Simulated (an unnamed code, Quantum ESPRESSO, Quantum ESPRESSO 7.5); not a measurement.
# Band line-up of the ZnS/Si(110) superlattice, 5 + 5 layers, a = 5.351 Å

Aim: valence and conduction offsets of the ZnS/Si(110) superlattice, 5 + 5 layers, a = 5.351 Å from the line-up of mean potentials.

Method: plane-wave DFT, LDA, GBRV ultrasoft pseudopotentials (cross-check by the unnamed code with PAW datasets), in Quantum ESPRESSO 7.5.

The experiments to compare with:

For ZnS/Si (heterojunction), “InterMat: Accelerating Band Offset Prediction in Semiconductor Interfaces with DFT and Deep Learning” (2024, arxiv:2401.02021) quotes earlier work: valence-band offset (size of the offset at ZnS/Si) 1.52 eV.

### Step 1. Set-up

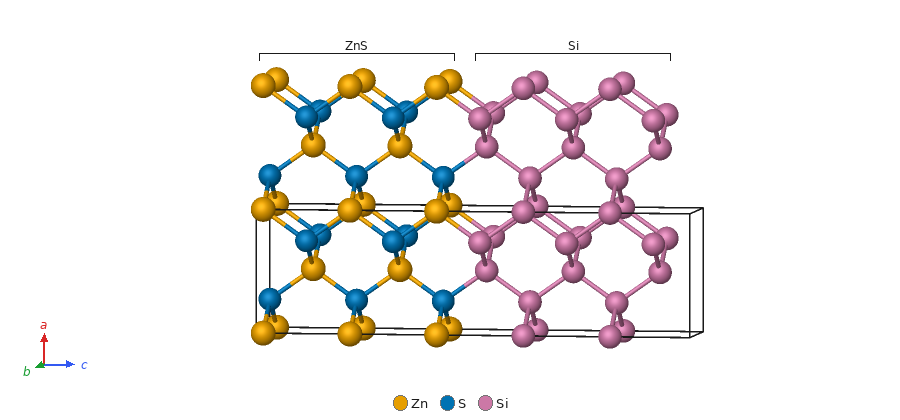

Start, viewed from the side, with the c axis across the page; zinc orange, sulfur blue, silicon pink. 2×1×1 cells are drawn. Some periodic images of atoms are drawn too.

The cell holds 20 atoms: 5 Zn, 5 S and 10 Si. Cell: a = 5.351 Å, b = 3.784 Å, c = 18.919 Å, α = 90.0°, β = 90.0°, γ = 90.0°. Regions: ZnS, 10 atoms (5 Zn and 5 S); Si, 10 atoms (10 Si). The structure's axis is c.

### Step 2. The superlattice in the unnamed code, atoms held

The atoms stay on the ideal cubic sites, so that each half of the superlattice is the very crystal whose bulk edges are computed below.

Contents of input.yaml:

```yaml
crystal:
  lattice:
    - [5.351, 0.0, 0.0]
    - [0.0, 3.7837283861, 0.0]
    - [0.0, 0.0, 18.9186419306]
  atoms:
    - { symbol: Zn, position: [0.0, 0.0, 0.0] }
    - { symbol: S, position: [0.25, 0.5, 0.0] }
    - { symbol: Zn, position: [0.5, 0.5, 0.1] }
    - { symbol: S, position: [0.75, 0.0, 0.1] }
    - { symbol: Zn, position: [0.0, 0.0, 0.2] }
    - { symbol: S, position: [0.25, 0.5, 0.2] }
    - { symbol: Zn, position: [0.5, 0.5, 0.3] }
    - { symbol: S, position: [0.75, 0.0, 0.3] }
    - { symbol: Zn, position: [0.0, 0.0, 0.4] }
    - { symbol: S, position: [0.25, 0.5, 0.4] }
    - { symbol: Si, position: [0.5, 0.5, 0.5] }
    - { symbol: Si, position: [0.75, 0.0, 0.5] }
    - { symbol: Si, position: [0.0, 0.0, 0.6] }
    - { symbol: Si, position: [0.25, 0.5, 0.6] }
    - { symbol: Si, position: [0.5, 0.5, 0.7] }
    - { symbol: Si, position: [0.75, 0.0, 0.7] }
    - { symbol: Si, position: [0.0, 0.0, 0.8] }
    - { symbol: Si, position: [0.25, 0.5, 0.8] }
    - { symbol: Si, position: [0.5, 0.5, 0.9] }
    - { symbol: Si, position: [0.75, 0.0, 0.9] }
kpoints:
  mp_grid: { grid: [6, 8, 1] }
hamiltonian:
  xc: lda
scf:
  occupations: { method: fermi_dirac, width: 0.02 }
  convergence: { dr2_threshold: 1.0e-08 }
output:
  eigenvalues: true
  write_potential: true
  write_density: true
  volumetric_format: npy
checkpoint:
  write: relax.run
  compress: false
  write_wavefunctions: false
```

The run is started by

```bash
dft run input.yaml --threads 4 --pin off --max-ram 8192MiB --backend cpu --events-out ev --progress --plain --runs-dir out
```

Numbers of over 12 decimals in the logs are rounded to 6 here.

The program printed:

```text
Engine: dft, x86_64-unknown-linux-gnu
Pseudopotentials: kind: paw
Pseudopotential: Zn, paw, valence charge 12, recommended cutoff 420 eV (normal), Zn.paw
Pseudopotential: S, paw, valence charge 6, recommended cutoff 420 eV (normal), S.paw
Pseudopotential: Si, paw, valence charge 4, recommended cutoff 420 eV (normal), Si.paw
Functional definition: SPW92
  exchange = slater_x
  correlation = pw_c
Crystal: 20 atoms, lattice volume = 383.041 Å³
Basis set: ecut = 420 eV, 7471 PW (Γ)
Bands: 85, of which v1, the nominal top of the filled ones, is band 65 counted from 1 (64 counted from 0)
Symmetry: 4 space group operations
Space group: Pmm2 (ITA 25), of the structure as read, at distance tolerance 7.3e-5 Å
k-points: 20 of 48 (time reversal used)
Non-local potential: Zn, projectors of the file, l = 0: 2, l = 1: 2, l = 2: 3, l = 3: 1
Non-local potential: S, projectors of the file, l = 0: 2, l = 1: 2, l = 2: 2
Non-local potential: Si, projectors of the file, l = 0: 2, l = 1: 2, l = 2: 2
PAW form: soft (Blöchl's): semilocal exchange-correlation on the pseudo side does not see the compensation charge
PAW frozen core: Zn, regenerated for the run's functional, and the local potential with it (the file was generated under x = pbe(κ = 0.804, μ = 0.219515), c = pbe(β = 0.066725))
PAW frozen core: S, regenerated for the run's functional, and the local potential with it (the file was generated under x = pbe(κ = 0.804, μ = 0.219515), c = pbe(β = 0.066725))
PAW frozen core: Si, regenerated for the run's functional, and the local potential with it (the file was generated under x = pbe(κ = 0.804, μ = 0.219515), c = pbe(β = 0.066725))
PAW one-centre angular grid: Zn, 590 points (default); XC on 64 Gauss nodes
PAW one-centre angular grid: S, 110 points (default); XC on 64 Gauss nodes
PAW one-centre angular grid: Si, 110 points (default); XC on 64 Gauss nodes
Initial density: superposition of atomic densities (neutral atoms: chi_scale 0, normalization atom), corrected by the library's trained network
Initial wavefunctions: pseudopotential atomic-orbital guess
Functional: x = slater, c = lda
SCF iter   1: F=—  HF=-26672.245195 eV  |F-HF|=—  |Δ(HF+E_count)|=         —  Δρ=5.69e-3  dr2=2.42e-1  ethr=1.77e-3  ⟨swp⟩=7.0  Hψ=7838  notcnv=0  defer=100
preconditioner: auto → Resta (q_TF=auto, 2.279 Å⁻¹)  ε∞=6.1  [insulator: Δε(μ)=0.719 eV  Ē_g=9.613 eV  σ=0.020 eV  W_gap=1.00  n_scr=80 (ndim 8)  ℏωp=21.6 eV  f_vac=0.000  D(μ)=0.00/eV (n_scr^D=0)  ε∞_Penn≈6.1]
SCF iter   2: F=—  HF=-26672.208317 eV  |F-HF|=—  |Δ(HF+E_count)|=   3.69e-2  Δρ=2.67e-3  dr2=3.50e-2  ethr=1.86e-4  ⟨swp⟩=1.9  Hψ=2083  notcnv=0  defer=256
SCF iter   3: F=—  HF=-26672.201626 eV  |F-HF|=—  |Δ(HF+E_count)|=   6.69e-3  Δρ=1.77e-3  dr2=6.62e-3  ethr=2.70e-5  ⟨swp⟩=2.1  Hψ=2645  notcnv=0  defer=277
SCF iter   4: F=—  HF=-26672.198803 eV  |F-HF|=—  |Δ(HF+E_count)|=   2.82e-3  Δρ=4.69e-4  dr2=8.04e-4  ethr=5.09e-6  ⟨swp⟩=2.0  Hψ=2633  notcnv=0  defer=277
SCF iter   5: F=—  HF=-26672.198552 eV  |F-HF|=—  |Δ(HF+E_count)|=   2.51e-4  Δρ=1.33e-4  dr2=6.67e-5  ethr=6.19e-7  ⟨swp⟩=2.0  Hψ=2521  notcnv=0  defer=277
SCF iter   6: F=—  HF=-26672.198562 eV  |F-HF|=—  |Δ(HF+E_count)|=   1.01e-5  Δρ=7.16e-5  dr2=1.41e-5  ethr=5.13e-8  ⟨swp⟩=2.0  Hψ=2526  notcnv=0  defer=277
SCF iter   7: F=—  HF=-26672.198556 eV  |F-HF|=—  |Δ(HF+E_count)|=   5.86e-6  Δρ=2.68e-5  dr2=2.41e-6  ethr=1.08e-8  ⟨swp⟩=2.0  Hψ=2541  notcnv=0  defer=277
SCF iter   8: F=—  HF=-26672.198361 eV  |F-HF|=—  |Δ(HF+E_count)|=   1.95e-4  Δρ=6.26e-6  dr2=1.57e-7  ethr=1.86e-9  ⟨swp⟩=2.0  Hψ=2441  notcnv=0  defer=277
SCF iter   9: F=-26672.198361 eV  HF=-26672.198361 eV  |F-HF|=2.81e-9  |Δ(HF+E_count)|=   2.76e-8  Δρ=1.40e-6  dr2=7.46e-9  ethr=7.69e-12  ⟨swp⟩=10.8  Hψ=8660  notcnv=0
SCF 1 converged in 9 iterations: F = -26672.198361 eV  dr2 = 7.46e-9
  greatest PAW one-centre occupation: 0.983 electrons in one spin orbital (limit 2), on the Zn atom at site 2 (counted from 0), in its partial waves of l = 2
SCF converged after 9 iterations
Free energy (F): -26672.198361 eV
Harris-Foulkes:  -26672.198361 eV  (|F-HF|=2.81e-9)
Internal energy: -26672.198361 eV  (E = F + TS)
E sigma→0 (E₀):  -26672.198361 eV
Fermi energy:    7.147620 eV
--- Per-component energies (eV) ---
  E_band       = 54.899938
  E_kinetic    = 1609.009740
  E_local      = -19622.314991  (includes V_loc(G=0)·N_el)
  E_nonlocal   = 3498.985497
  E_hartree    = 8896.360341
  E_xc         = -1712.703659
  E_vxc        = -1184.830773  (∫ρ·V_xc dr)
  E_paw        = -16482.558176  (= ΣΔE_a)
  E_vpaw       = -2038.669973  (= ΣTr[D̂ρ^β])
  E_aug_tail   = -0.001767  (compensation charges beyond the density's cutoff)
  E_ewald      = -2868.370347
  E_core_change = 9.395002  (= ΣΔE_core)
  E_smearing   = -0.000000  (= −TS)
  E_closure    = 0.000000  (closes the sum)
  Σ components = -26672.198361   (vs F -26672.198361, Δ=0.00e0)
--- Band table (eV; the first three rows and the last of 20) ---
  k-point 0: bands = [... 61 lower, 6.4282, 6.6643, 6.7345, 6.7683, 7.5542, 7.7692, 8.1268, 8.3641, ... 16 higher]
  k-point 1: bands = [... 61 lower, 5.6445, 5.7597, 6.3561, 6.7253, 7.8571, 8.6201, 8.7806, 9.0299, ... 16 higher]
  k-point 2: bands = [... 61 lower, 4.9196, 4.9835, 5.6763, 6.5183, 7.9468, 8.2037, 8.4692, 8.9480, ... 16 higher]
  k-point 19: bands = [... 61 lower, 4.9163, 5.2228, 5.7047, 6.1513, 7.8564, 8.8818, 8.9688, 9.6033, ... 16 higher]
```

Wall time 32 s (4 threads of Intel Xeon at 2.50GHz (Skylake/Cascade Lake), shared host); peak memory 1.2 GiB; 2 min of CPU time.

This step gave:

| Property | Result |
| --- | --- |
| free energy | -26672.1984 eV |
| Fermi energy | 7.148 eV |
| gap by band count | 0.7555 eV |
| symmetry operations | 4 |

### Step 3. Ground state of bulk ZnS

Each bulk is run alone at the common lattice constant, to place its band edges against its own mean potential.

Level of this step: plane-wave DFT, LDA, GBRV ultrasoft pseudopotentials (Quantum ESPRESSO 7.5).

System of this step: ZnS, zinc blende at a = 5.351 Å. It takes space group F-43m (No. 216, cubic). The conventional cell has a = 5.351 Å, b = 5.351 Å, c = 5.351 Å, α = 90.00°, β = 90.00°, γ = 90.00°. Nearest to Zn lie 4 S at 2.32 Å. S has 4 Zn at 2.32 Å nearest. Farther neighbours and most contacts between anions are not listed.

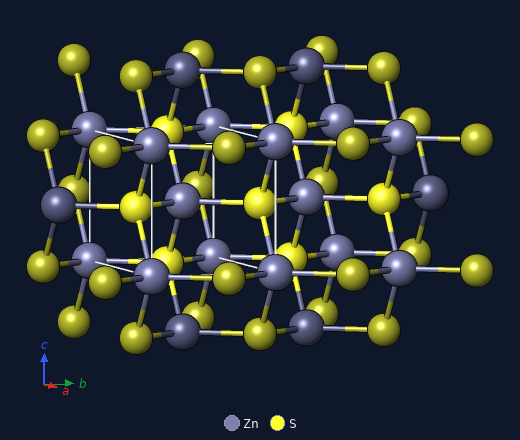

The cell of this step (zinc blue, sulfur yellow). 1×2×1 cells are drawn. Some periodic images of atoms are drawn too.

Contents of a.in:

```
&control
  prefix = 'a'
  outdir = './out'
  pseudo_dir = './pseudo'
  calculation = 'scf'
  tprnfor = .true.
/
&system
  ibrav = 0
  nat = 4
  ntyp = 2
  ecutwfc = 40
  ecutrho = 200
  occupations = 'smearing'
  smearing = 'fd'
  degauss = 0.002
/
&electrons
  conv_thr = 1e-07
  mixing_beta = 0.5
  electron_maxstep = 120
/
ATOMIC_SPECIES
  Zn  65.3800  zn_lda_v1.uspp.F.UPF
  S   32.0600  s_lda_v1.4.uspp.F.UPF
CELL_PARAMETERS angstrom
  5.35100000000000 0.00000000000000 0.00000000000000
  0.00000000000000 3.78372838612922 0.00000000000000
  0.00000000000000 0.00000000000000 3.78372838612922
ATOMIC_POSITIONS crystal
  Zn  0.000000000000 0.000000000000 0.000000000000
  S   0.250000000000 0.500000000000 0.000000000000
  Zn  0.500000000000 0.500000000000 0.500000000000
  S   0.750000000000 0.000000000000 0.500000000000
K_POINTS automatic
  6 8 8 0 0 0
```

The run is started by

```bash
OMP_NUM_THREADS=1 mpirun -n 4 pw.x -nk 4 -in a.in > a.out
```

The program printed:

```text
Program PWSCF v.7.5 starts
[citation notice left out]

     Parallel version (MPI & OpenMP), running on       4 processor cores
     Number of MPI processes:                 4
     Threads/MPI process:                     1

     MPI processes distributed on     1 nodes
[...]
Current dimensions of program PWSCF are:
     Max number of different atomic species (ntypx) = 10
     Max number of k-points (npk) =  40000
     Max angular momentum in pseudopotentials (lmaxx) =  4
     Found identity + ( -0.5000 -0.5000 -0.5000) symmetry
     This is a supercell, fractional translations are disabled
     Message from routine setup:
     using ibrav=0 with symmetry is DISCOURAGED, use correct ibrav instead

     K-points division:     npool     =       4
     Subspace diagonalization in iterative solution of the eigenvalue problem:
     a serial algorithm will be used

     G-vector sticks info
     --------------------
     sticks:   dense  smooth     PW     G-vecs:    dense   smooth      PW
     Sum        1153     921    277                24729    17705    2983

     Using Slab Decomposition

     bravais-lattice index     =            0
     lattice parameter (alat)  =      10.1119  a.u.
     unit-cell volume          =     516.9773 (a.u.)^3
     number of atoms/cell      =            4
     number of atomic types    =            2
     number of electrons       =        52.00
     number of Kohn-Sham states=           31
     kinetic-energy cutoff     =      40.0000  Ry
     charge density cutoff     =     200.0000  Ry
     scf convergence threshold =      1.0E-07
     mixing beta               =       0.5000
     number of iterations used =            8  plain     mixing
     Exchange-correlation=  SLA  PZ   NOGX NOGC
                           (   1   1   0   0   0   0   0)

     celldm(1)=  10.111924  celldm(2)=   0.000000  celldm(3)=   0.000000
     celldm(4)=   0.000000  celldm(5)=   0.000000  celldm(6)=   0.000000

     crystal axes: (cart. coord. in units of alat)
               a(1) = (   1.000000   0.000000   0.000000 )
               a(2) = (   0.000000   0.707107   0.000000 )
               a(3) = (   0.000000   0.000000   0.707107 )

     reciprocal axes: (cart. coord. in units 2 pi/alat)
               b(1) = (  1.000000  0.000000  0.000000 )
               b(2) = (  0.000000  1.414214  0.000000 )
               b(3) = (  0.000000  0.000000  1.414214 )

     PseudoPot. # 1 for Zn read from file:
     ./pseudo/zn_lda_v1.uspp.F.UPF
     Pseudo is Ultrasoft, Zval = 20.0
     Generated by new atomic code, or converted to UPF format
     Using radial grid of  943 points,  6 beta functions with:
                l(1) =   0
                l(2) =   0
                l(3) =   1
                l(4) =   1
                l(5) =   2
                l(6) =   2
     Q(r) pseudized with  8 coefficients,  rinner =    1.100   1.100   1.100
                                                       1.100   1.100

     PseudoPot. # 2 for S  read from file:
     ./pseudo/s_lda_v1.4.uspp.F.UPF
     Pseudo is Ultrasoft + core correction, Zval =  6.0
     Generated by new atomic code, or converted to UPF format
     Using radial grid of  907 points,  6 beta functions with:
                l(1) =   0
                l(2) =   0
                l(3) =   1
                l(4) =   1
                l(5) =   2
                l(6) =   2
     Q(r) pseudized with  8 coefficients,  rinner =    1.300   1.300   1.300
                                                       1.300   1.300

     atomic species   valence    mass     pseudopotential
     Zn               20.00    65.38000     Zn( 1.00)
     S                 6.00    32.06000     S ( 1.00)

      8 Sym. Ops. (no inversion) found

   Cartesian axes

     site n.     atom                  positions (alat units)
         1        Zn     tau(   1) = (   0.0000000   0.0000000   0.0000000  )
         2        S      tau(   2) = (   0.2500000   0.3535534   0.0000000  )
         3        Zn     tau(   3) = (   0.5000000   0.3535534   0.3535534  )
         4        S      tau(   4) = (   0.7500000   0.0000000   0.3535534  )

     number of k points=    60  Fermi-Dirac smearing, width (Ry)=  0.0020
                       cart. coord. in units 2pi/alat
        k(    1) = (   0.0000000   0.0000000   0.0000000), wk =   0.0052083
        k(    2) = (   0.0000000   0.0000000   0.1767767), wk =   0.0208333
        k(    3) = (   0.0000000   0.0000000   0.3535534), wk =   0.0208333
        k(    4) = (   0.0000000   0.0000000   0.5303301), wk =   0.0208333
        k(    5) = (   0.0000000   0.0000000  -0.7071068), wk =   0.0104167
        k(    6) = (   0.0000000   0.1767767   0.1767767), wk =   0.0208333
        k(    7) = (   0.0000000   0.1767767   0.3535534), wk =   0.0416667
        k(    8) = (   0.0000000   0.1767767   0.5303301), wk =   0.0416667
        k(    9) = (   0.0000000   0.1767767  -0.7071068), wk =   0.0208333
        k(   10) = (   0.0000000   0.3535534   0.3535534), wk =   0.0208333
[...]
k(   60) = (  -0.5000000  -0.7071068  -0.7071068), wk =   0.0052083

     Dense  grid:    24729 G-vectors     FFT dimensions: (  45,  36,  36)

     Smooth grid:    17705 G-vectors     FFT dimensions: (  45,  30,  30)

     Initial potential from superposition of free atoms

     starting charge      51.9997, renormalised to      52.0000
     Starting wfcs are   34 randomized atomic wfcs

     Self-consistent Calculation

     iteration #  1     ecut=    40.00 Ry     beta= 0.50
     Davidson diagonalization with overlap
     ethr =  1.00E-02,  avg # of iterations =  4.8

     Threshold (ethr) on eigenvalues was too large:
     Diagonalizing with lowered threshold

     Davidson diagonalization with overlap
     ethr =  3.70E-04,  avg # of iterations =  2.4

     total energy              =    -970.84155738 Ry
     estimated scf accuracy    <       0.19587532 Ry

     iteration #  2     ecut=    40.00 Ry     beta= 0.50
[...]
total energy              =    -970.89122346 Ry
     estimated scf accuracy    <       0.05044383 Ry

     iteration #  3     ecut=    40.00 Ry     beta= 0.50
[...]
total energy              =    -970.90039298 Ry
     estimated scf accuracy    <       0.00299765 Ry

     iteration #  4     ecut=    40.00 Ry     beta= 0.50
[...]
total energy              =    -970.90049038 Ry
     estimated scf accuracy    <       0.00048394 Ry

     iteration #  5     ecut=    40.00 Ry     beta= 0.50
[...]
total energy              =    -970.90052551 Ry
     estimated scf accuracy    <       0.00000247 Ry

     iteration #  6     ecut=    40.00 Ry     beta= 0.50
[...]
total energy              =    -970.90053325 Ry
     estimated scf accuracy    <       0.00000160 Ry

     iteration #  7     ecut=    40.00 Ry     beta= 0.50
[...]
total energy              =    -970.90053375 Ry
     estimated scf accuracy    <       0.00000016 Ry

     iteration #  8     ecut=    40.00 Ry     beta= 0.50
[...]
End of self-consistent calculation

          k = 0.0000 0.0000 0.0000 (  2173 PWs)   bands (ev):

  -117.3271-117.3267 -71.9598 -71.9598 -71.9598 -71.9595 -71.9594 -71.9594
    -6.4504  -5.0981   0.2427   0.2937   0.2937   0.2937   0.6539   0.6539
     0.8148   0.8148   0.8960   1.0447   2.1068   4.5311   4.5311   6.8934
     6.8934   6.8934   8.8734  10.0141  10.7669  13.0854  13.0854

          k = 0.0000 0.0000 0.1768 (  2227 PWs)   bands (ev):

  -117.3271-117.3267 -71.9598 -71.9598 -71.9598 -71.9595 -71.9595 -71.9594
    -6.3655  -5.0983   0.2882   0.2892   0.3069   0.3134   0.6369   0.6556
     0.8092   0.8172   0.8827   1.1046   2.0930   4.1219   4.6475   6.0807
     6.6459   6.8435   9.5625  10.3480  11.3151  12.9101  13.2088

          k = 0.0000 0.0000 0.3536 (  2228 PWs)   bands (ev):

  -117.3271-117.3267 -71.9598 -71.9598 -71.9598 -71.9595 -71.9595 -71.9594
    -6.1297  -5.1239   0.2947   0.3434   0.3605   0.3679   0.5901   0.7013
     0.7974   0.8272   0.8520   1.1921   2.0316   3.5706   4.8023   4.9698
     5.9665   6.6775  10.5262  10.7869  12.7546  12.7961  13.5481

          k = 0.0000 0.0000 0.5303 (  2208 PWs)   bands (ev):

  -117.3271-117.3267 -71.9598 -71.9598 -71.9598 -71.9595 -71.9595 -71.9594
    -5.8004  -5.2342   0.3628   0.3965   0.4076   0.4091   0.5264   0.7550
     0.7904   0.8200   0.8494   1.0216   2.1744   3.6225   3.6513   5.0636
     5.4283   6.3684  11.2914  11.2948  13.1495  13.4780  13.7564

          k = 0.0000 0.0000-0.7071 (  2234 PWs)   bands (ev):

  -117.3271-117.3267 -71.9598 -71.9598 -71.9598 -71.9595 -71.9595 -71.9594
    -5.4706  -5.4706   0.4187   0.4189   0.4591   0.4593   0.5690   0.5691
     0.7974   0.7976   0.8797   0.8800   2.7536   2.7536   4.2039   4.2039
     5.9281   5.9282  11.6227  11.6228  13.4010  13.4011  14.0130

          k = 0.0000 0.1768 0.1768 (  2222 PWs)   bands (ev):

  -117.3271-117.3267 -71.9598 -71.9598 -71.9598 -71.9595 -71.9595 -71.9594
    -6.2825  -5.0948   0.2698   0.3298   0.3345   0.3345   0.6150   0.6718
     0.7965   0.8267   0.8650   1.1495   2.0886   4.2220   4.2547   5.7651
     6.4513   6.4513  10.1109  10.9296  11.6013  12.3484  13.7432

[...]
the Fermi energy is     7.4621 ev

!    total energy              =    -970.90053372 Ry
     estimated scf accuracy    <       0.00000005 Ry
     smearing contrib. (-TS)   =      -0.00000000 Ry
     internal energy E=F+TS    =    -970.90053372 Ry

     The total energy is F=E-TS. E is the sum of the following terms:
     one-electron contribution =    -902.08066045 Ry
     hartree contribution      =     464.62049163 Ry
     xc contribution           =     -99.99873887 Ry
     ewald contribution        =    -433.44162603 Ry

     convergence has been achieved in   8 iterations

     Forces acting on atoms (cartesian axes, Ry/au):

     atom    1 type  1   force =     0.00000000    0.00000000    0.00000000
     atom    2 type  2   force =     0.00000278    0.00000000    0.00000000
     atom    3 type  1   force =     0.00000000    0.00000000    0.00000000
     atom    4 type  2   force =    -0.00000278    0.00000000    0.00000000

     Total force =     0.000004     Total SCF correction =     0.000051
     SCF correction compared to forces is large: reduce conv_thr to get better values

[...]
=------------------------------------------------------------------------------=
   JOB DONE.
=------------------------------------------------------------------------------=
```

Numbers from this step:

| Property | Result |
| --- | --- |
| free energy | -13209.7747 eV |
| Fermi energy | 7.462 eV |

The run needed 8 iterations to bring the estimated error under 1e-07 Ry.

(Part 1 of 7 ends here.)

[Logs are printed without paths, hosts, clocks, repeated set-up lines and the standing remarks that a program may print on its own settings, such as how far it seeks lower states.]

[Hosts, paths, dates, database ids (printed as entryN), source tags and the programs' standing remarks are cut or masked in the printed files.]

[Maps of the electrostatic potential energy from the unnamed code leave out the sawtooth potential of an applied field or a dipole correction, so their vacuum need not be flat; planar profiles and work functions include it.]
